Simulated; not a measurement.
# Magnetic order in a calculation of EuRu₂Ge₂

EuRu₂Ge₂ (space group I4/mmm, No. 139). Collinear spins, PBEsol+U. Arrows show the moments; their direction in space is only a way to draw them. Other atoms are drawn small. Thin lines mark a cell that repeats in the calculation.

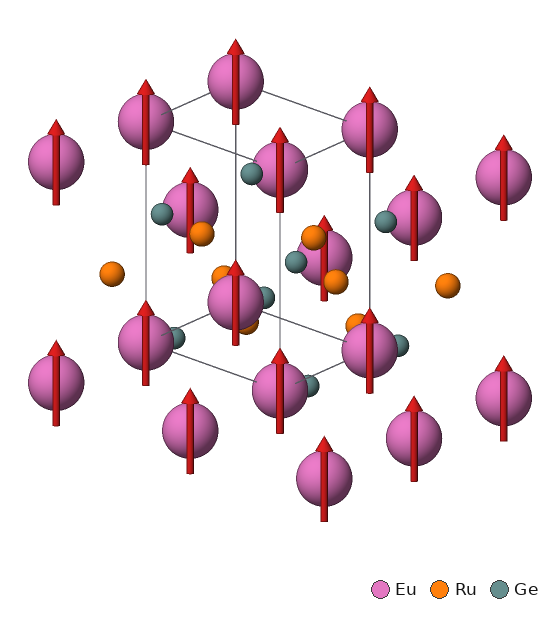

The Eu atoms carry 6.92 μB each, as the program attributes them to the atoms. The cell that ran holds one such atom, so the moments of all Eu atoms are parallel by construction. Whether this order is the lowest in energy takes runs of other orders to tell.

The run (SCF, PBEsol+U, spin-polarised, EuGe2Ru2, 5 atoms, k-mesh 14×14×14, cutoff 420 eV) took 45 s on 4 threads of Arm Neoverse V2, shared host.
